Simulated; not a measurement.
# GaN (F-43m): V_N-Be_Ga, q = −1, part 2 of 2

Wanted: the geometry of V_N-Be_Ga at charge −1 in GaN (F-43m), and the states that it brings. We take a cell of 54 host atoms with 1 site emptied and Be put on another atom's site.

Plane-wave PAW DFT, r2SCAN; relaxation and single points of a defect supercell at fixed charge in a uniform background.

So far: The starting structure; Relaxation, r2SCAN.

### Step 2. Relaxation, r2SCAN (continued)

Level of this step: plane-wave PAW DFT, r2SCAN; relaxation of all atoms of a defect supercell at fixed charge in a uniform background; PAW set soft_1.

The steps of the relaxation:

```
step  energy less that of the first step (eV)  largest force component (eV/Å)
   1                                   0.0000                          1.7152
   2                                  -1.6487                          1.0354
   3                                  -2.3350                          0.3576
   4                                  -2.3721                          0.0691
   5                                  -2.3752                          0.0718
   6                                  -2.3812                          0.1703
   7                                  -2.3992                          0.1836
   8                                  -2.2144                          0.8228
   9                                  -2.4211                          0.0894
  10                                  -2.4243                          0.0475
  11                                  -2.4250                          0.0188
  12                                  -2.4250                          0.0188
  13                                  -2.4254                          0.0112
```

Relaxation step 8 was tried and not accepted.

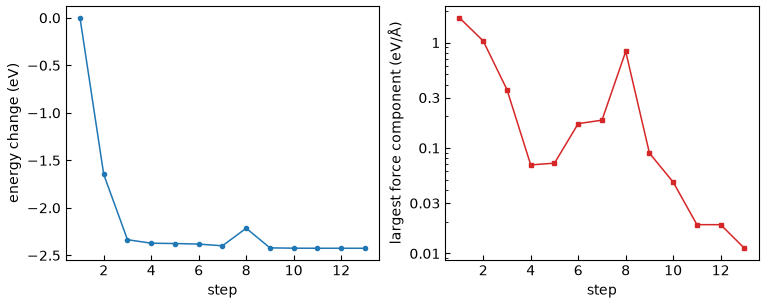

Energy and largest force along the relaxation.

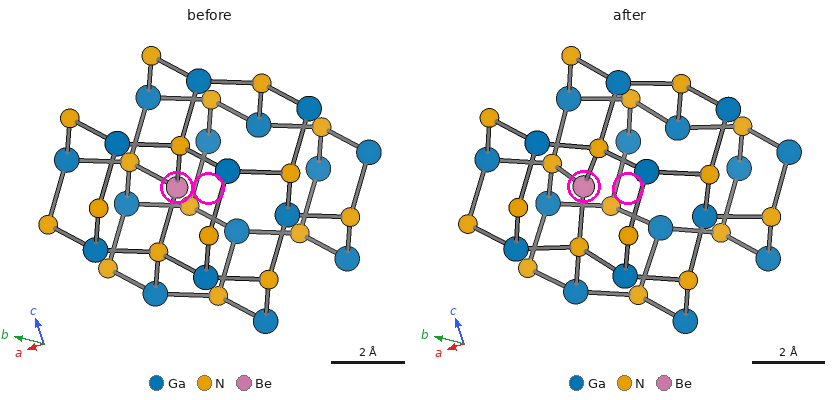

Before and after: the atoms that start within 5 Å of the centre. Be32, which moves most, is ringed if it is among them. A ring with no atom in it marks the empty centre.

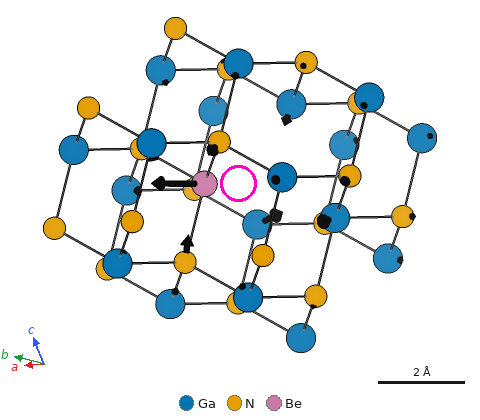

Displacements in the relaxation from the typed sites near the centre, exaggerated, the mean shift taken out; the longest in the cell stands for 0.41 Å. A ring marks the centre wherever it is empty.

The atoms that moved most (Å, from the sites as typed, ahead of the random displacement, the mean shift of all atoms taken out):

```
atom      dx      dy      dz  length
Be32   0.244  -0.235   0.231   0.410
Ga44   0.039  -0.129  -0.188   0.231
Ga27  -0.025   0.128   0.125   0.180
 N31   0.098   0.069  -0.073   0.140
 N33  -0.058  -0.095  -0.069   0.131
 N16  -0.054   0.062   0.096   0.126
Ga28  -0.063  -0.002   0.067   0.092
 N10  -0.034   0.055   0.056   0.085
```

The largest force component ends at 0.0112 eV/Å, within the tolerance of 0.02 eV/Å. The energy fell by 2.43 eV, counted from the randomly displaced start.

Neighbours of the ideal centre at the end:

```
atom  distance (Å)
Be32         1.378
Ga44         2.299
 N31         2.320
 N33         2.343
 N16         2.350
Ga27         2.357
Ga28         2.402
Ga15         3.255
Ga50         3.257
 N10         3.258
Ga48         3.264
 N45         3.264
Ga30         3.272
Ga17         3.280
Ga34         3.292
 N43         3.305
```

### Step 3. Levels and charges at this geometry

This run also reports how far each state near the gap is spread, and the spin density at the nuclei.

Contents of qm1_M1.point/input.yaml:

```yaml
crystal:
  checkpoint: "../qm1_M1.relax.run"
  host: checkpoint
total_charge: -1
basis:
  ecutwfc: 500
  xc_grid: 2
hamiltonian:
  xc: r2scan
  pseudopotentials: { kind: paw, paw: { folder: soft_1 } }
kpoints:
  mp_grid: { grid: [2, 2, 2], shift: [0.5, 0.5, 0.5] }
magnetization:
  spin_polarized: true
  initial_magnetization: 1
  spin_locking: { lock_magnetization: hard }
scf:
  occupations: { method: fixed }
  max_iter: 80
output:
  forces: true
  eigenvalues: true
  charged_corrections:
    epsilon: 6.0
    static_epsilon: 10.56
    defect_position: [0.375, 0.541667, 0.375]
  eigenstates: { localisation: true }
  populations: true
  efg: {}
checkpoint:
  read: "../qm1_M1.relax.run"
  write: "../qm1_M1.point.run"
  compress: false
  write_wavefunctions: false
  write_every: 100000
```

The run is started by

```sh
> dft run input.yaml --threads 8 --pin off --max-ram 15073MiB --backend cpu --events-out ev --progress --plain --runs-dir out
```

Numbers of over 12 decimals in the logs are rounded to 6 here.

Log:

```text
[...]
crystal.checkpoint: the structure is that of <dir>, a `relax` run, at its step 13: its result, under r2scan at a charge of -1 e; 53 atoms read, 0 with a starting moment; crystal.structure_sha256 for this input is
[...]
Crystal: 53 atoms, lattice volume = 614.353 Å³
Basis set: ecut = 500 eV, 15593 PW (Γ), exchange–correlation on 144×144×144 points (8 copies of the dense FFT grid, shifted against one another)
Bands: 289, of which v1, the nominal top of the filled ones, is band 236 counted from 1 (235 counted from 0)
Symmetry: 1 space group operations
[...]
k-points: 4 of 8 (time reversal used)
[...]
Stability of the state it starts from, as read at its close in the collinear treatment: not read, because the mixer in use, unlike msr1, does not test its closes by its own steps (another_mixer); its run was given moments
Starting moments: Σ|m| = 1 μB on 53 of 53 sites; this step starts from the density that it was given
[...]
SCF iter   1: F=—  HF=-108666.397373 eV  |F-HF|=—  |Δ(HF+E_count)|=         —  Δρ=6.23e-7 (↑6.23e-7 ↓6.15e-7)  dr2=7.47e-9  dr2_τ=3.00e-11  dr2_m=3.35e-12  M=1.000 μB ∫|m|=1.125 μB  β_m=1.20  ethr=5.55e-12  ⟨swp⟩=3.4  Hψ=5703  notcnv=0
[...]
SCF iter   2: F=-108666.397373 eV  HF=-108666.397373 eV  |F-HF|=8.66e-9  |Δ(HF+E_count)|=   8.34e-9  Δρ=4.78e-7 (↑4.77e-7 ↓4.78e-7)  dr2=4.72e-9  dr2_τ=1.73e-11  dr2_m=6.55e-13  M=1.000 μB ∫|m|=1.125 μB  ethr=1.59e-12  ⟨swp⟩=2.6  Hψ=4233  notcnv=0
SCF 1 converged in 2 iterations: F = -108666.397373 eV  dr2 = 4.72e-9
[...]
this state was not tested for a lower state beside it, because the mixer in use, unlike msr1, does not test its closes by its own steps (another_mixer; see scf.mixing.algorithm and scf.lower_state_search)
SCF converged after 2 iterations
Magnetization: 1.0000 μB (236.0000 up, 235.0000 down)
Absolute magnetization: 1.0998 μB (∫|ρ↑−ρ↓|, with the PAW one-centre terms)
[...]
Per-site moments (μB) at R_I (Å): [(0.000428713, 0.802429), (0.00254025, 0.803643), (0.000728579, 0.800953), [... 50 left out ...]
Free energy (F): -108666.397373 eV
[...]
Internal energy: -108666.397373 eV  (E = F + TS)
E sigma→0 (E₀):  -108666.397373 eV
Fermi energy:    11.823536 (↑ 11.823536, ↓ 9.147120) eV
[...]
--- Forces (eV/Å), atoms counted from 1 ---
  atom   1  Ga     0.00016268     0.00000135    -0.00056647
  atom   2  N     -0.00021646     0.00049356    -0.00023135
  [... 7 atoms left out ...]
  atom  10  N     -0.00217500     0.00249207     0.00189570
  [... 4 atoms left out ...]
  atom  15  Ga     0.00025996    -0.00076253     0.00039138
  atom  16  N      0.00031965    -0.00052518     0.00007609
  [... 10 atoms left out ...]
  atom  27  Ga    -0.00519047    -0.00644369     0.00192145
  atom  28  Ga    -0.00322465     0.00892961     0.00940922
  [... 2 atoms left out ...]
  atom  31  N     -0.00128474    -0.00162526     0.00095314
  atom  32  Be     0.00171246     0.00202831     0.00007222
  atom  33  N     -0.00084050    -0.00224363    -0.00149758
  [... 10 atoms left out ...]
  atom  44  Ga     0.01107095     0.00160491    -0.01009333
  [... 5 atoms left out ...]
  atom  50  Ga    -0.00045603     0.00004667     0.00071792
  [... 3 atoms left out ...]
  max |Σ_I F_I| component: 3.23e-3 eV/Å
--- PAW observables at the nuclei: V_zz in 10²¹ V/m², potentials from the cell's mean, atoms counted from 1 ---
  [... 18 lines on atoms farther from the defect left out ...]
  atom  10  N  V_zz =    +1.563551   η = 0.1615   by run symmetry: allowed
            electrostatic potential = -517.328495 V   contact ρ = 1412.923812 e/Å³   contact ρ_s (e/Å³): all electrons +0.152460, valence +0.147818
  [... 8 lines on atoms farther from the defect left out ...]
  atom  15  Ga V_zz =    +1.900079   η = 0.1678   by run symmetry: allowed
[...]
atom  16  N  V_zz =    -1.566831   η = 0.6401   by run symmetry: allowed
[...]
atom  27  Ga V_zz =    +3.976551   η = 0.4303   by run symmetry: allowed
[...]
atom  28  Ga V_zz =    +1.943046   η = 0.4655   by run symmetry: allowed
[...]
atom  31  N  V_zz =    -1.485924   η = 0.6311   by run symmetry: allowed
[...]
atom  32  Be V_zz =    +1.266995   η = 0.0044   by run symmetry: allowed
[...]
atom  33  N  V_zz =    -1.512998   η = 0.6399   by run symmetry: allowed
[...]
atom  44  Ga V_zz =    +2.795019   η = 0.4639   by run symmetry: allowed
[...]
atom  50  Ga V_zz =    +2.049491   η = 0.2284   by run symmetry: allowed
[...]
--- Charged-cell corrections in eV (Makov–Payne, q = -1.000 e, ε = 6.000 of the electrons, 10.560 with the ions) ---
[...]
E_corr1          = +0.407697  (monopole, q²α_M/2εL)
  F Makov-Payne    = n/a  (the rows are of the electrons' constant alone; dft place-levels tells what screens the charge)
[...]
--- Band table (eV; the first three rows and the last of 8) ---
[...]
[... further k-points left out ...]
--- Löwdin populations: 53 sites ---
  site symbol       q [e]    m [muB]
     0     Ga     12.1807     0.0021
     1      N      5.8174     0.0028
  [... 7 atoms left out ...]
     9      N      5.7933     0.0021
  [... 4 atoms left out ...]
    14     Ga     12.1977     0.0021
    15      N      6.0191     0.0026
  [... 10 atoms left out ...]
    26     Ga     12.4749     0.1480
    27     Ga     12.5120     0.2959
  [... 2 atoms left out ...]
    30      N      6.0178     0.0070
    31     Be      0.4360     0.0007
    32      N      6.0189     0.0071
  [... 10 atoms left out ...]
    43     Ga     12.4807     0.0919
  [... 5 atoms left out ...]
    49     Ga     12.1970     0.0014
  [... 3 atoms left out ...]
  spilling = 0.002106 (of n_electrons = 471.000000)
```

It took 63 s on 8 threads of Arm Neoverse V2, shared host; peak memory 7.6 GiB.

From eigenstates.tsv, first k-point; energies on the run's zero. The participation number counts the atoms that a state is spread over, of 53; bands count from 0.

```
spin  band  energy (eV)  occupation  participation  largest share on  share
down   229        8.349        1.00           29.9               N31   0.07
down   230        8.512        1.00           31.7               N26   0.06
down   231        8.534        1.00           29.4               N53   0.07
down   232        8.780        1.00           20.2              Ga44   0.12
down   233        8.917        1.00           31.1               N49   0.05
down   234        8.931        1.00           34.1               N22   0.04
down   235       11.991        0.00           44.2              Ga27   0.06
down   236       12.669        0.00           18.2              Ga27   0.15
down   237       12.933        0.00           11.6              Ga44   0.17
down   238       13.662        0.00           45.0              Ga27   0.05
down   239       13.754        0.00           48.7              Ga52   0.04
  up   230        8.488        1.00           31.5               N39   0.06
  up   231        8.505        1.00           30.8               N53   0.06
  up   232        8.637        1.00           25.7              Ga44   0.09
  up   233        8.896        1.00           30.8               N49   0.05
  up   234        8.906        1.00           32.4                N6   0.04
  up   235       11.716        1.00           15.4              Ga27   0.15
  up   236       12.211        0.00           34.3              Ga28   0.10
  up   237       12.734        0.00           13.9              Ga44   0.17
  up   238       13.576        0.00           39.4              Ga27   0.06
  up   239       13.713        0.00           48.7              Ga28   0.03
  up   240       13.750        0.00           49.2              Ga13   0.03
```

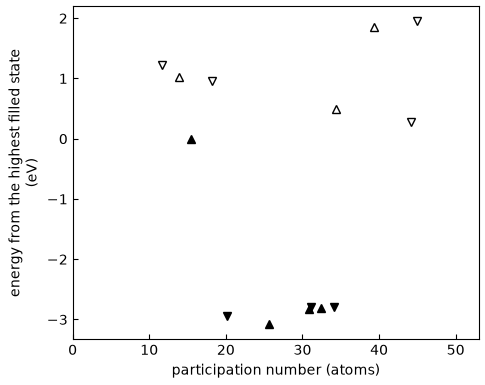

States next to the filling edge at the first k-point: energy against spread. Filled marks are occupied, open marks empty; triangles up and down are the spins.

Under r2SCAN at the first k-point of a 2×2×2 shifted mesh, the highest filled state is spin up, spread over 15 of 53 atoms, and the lowest empty one, 0.28 eV above it, is spin down, spread over 44 of 53 atoms.

Löwdin populations of the atoms near the centre, and their excess over far atoms of the same element, which can also hold differences between inequivalent host sites (the log counts sites from 0):

```
atom  distance from the centre (Å)  electrons  excess
Be32                          1.38      0.436       -
Ga44                          2.30     12.481   0.296
 N31                          2.32      6.018   0.204
 N33                          2.34      6.019   0.205
 N16                          2.35      6.019   0.205
Ga27                          2.36     12.475   0.291
Ga28                          2.40     12.512   0.328
Ga15                          3.25     12.198   0.013
```

The largest moments in the atoms' spheres: Ga28 0.06, N29 0.06, N26 0.06, Ga27 0.03, N24 0.03, N43 0.03 μB.

Isotropic hyperfine couplings from the contact spin densities (Fermi contact term with core polarisation, no dipolar part), the largest:

```
atom  isotope  distance from the centre (Å)  contact spin density (e/Å³)  A (MHz)
Ga28     69Ga                          2.40                         13.5   2159.7
Ga27     69Ga                          2.36                         6.61   1054.0
Ga44     69Ga                          2.30                         1.32    210.8
Ga25     69Ga                          5.11                         1.11    176.2
 Ga7     69Ga                          5.10                         1.00    159.6
Ga19     69Ga                          3.98                        0.529     84.3
 Ga9     69Ga                          5.11                        0.374     59.6
Ga21     69Ga                          4.00                        0.329     52.4
 N29      14N                          3.36                        0.960     46.0
 N26      14N                          3.34                        0.944     45.2
```

From the caveats of place-levels on the r2SCAN run of this state at a 2×2×2 shifted mesh, each cut to its opening words:

- charge −1 (1 μB): it parts from the run at its places by a charge that spreads by about 1.8 Å along one vector (1.3 Å or more is wide), by its potential at epsilon 6, taken for [...]
- charge −1 (1 μB): a band-filling correction moves a carrier to the host's band edge, which changes its energy by -0.614 eV
- charge −1 (1 μB): its displacements don't fall off away from the defect: farther atoms stand 0.029 Å off the host's places
- charge −1 (1 μB): flagged: stability check not made

### Step 4. Outcome

```
charge                                                                 : −1
total moment                                                           : 1.00 μB, locked in the input
energy gained in the first finished relaxation of this state as set up : 2.43 eV, from the randomly displaced start
largest displacement from the ideal sites                              : 0.41 Å
atoms nearest to the centre                                            : Be 1.38, Ga 2.30, N 2.32, N 2.34, N 2.35, Ga 2.36, Ga 2.40 Å
highest filled state at the first k-point                              : spin up, spread over 15 of 53 atoms
lowest empty state at the first k-point                                : 0.28 eV above it, spin down, spread over 44 of 53 atoms
```

**Reading.** At charge −1 the cell relaxes by 2.43 eV from its start (a figure that depends in part on that start) in its first finished relaxation; after the last one (r2SCAN) atoms stand up to 0.41 Å from the ideal sites; at the first k-point the highest filled state is spread over 15 of 53 atoms and the lowest empty one lies 0.28 eV above it. place-levels (r2SCAN) holds charge −1 at 1 μB, and puts (0/−1) at 2.42 eV (with band filling) above the valence top, with a gap of 2.17 eV. The energy fell by 2.425 eV from the randomly displaced start; against the sites as typed, Be32 ends farthest off, by 0.41 Å, once the mean shift is taken out. Against a neutral run at the same places, place-levels reads the difference in charge as wide (1.83 Å where it is widest against the cell, wide from 1.35 Å); the carrier so read can be that of either run. Under r2SCAN at a 2×2×2 shifted mesh, the place-levels run that reads this state adds a band-filling term of -0.61 eV, which it does where it finds carriers beyond a band edge of the host. Under r2SCAN the spin or a carrier reads as spread out; as far as it is, those hyperfine couplings shrink as the cell grows and aren't those of a centre alone. What this leaves open: r2SCAN makes the gap too small and tends to spread out bound carriers.

[Logs are printed without paths, hosts, clocks, repeated set-up lines and the standing remarks that a program may print on its own settings, such as how far it seeks lower states.]

[Hosts, paths, dates, database ids (printed as entryN), source tags and the programs' standing remarks are cut or masked in the printed files.]

[A defect's name tells the site on which it was built; relaxed atoms can leave that site.]

[For some hosts the program warned that the k-mesh of the response run may be too coarse for force constants and the static dielectric constant; such warnings are not shown here.]
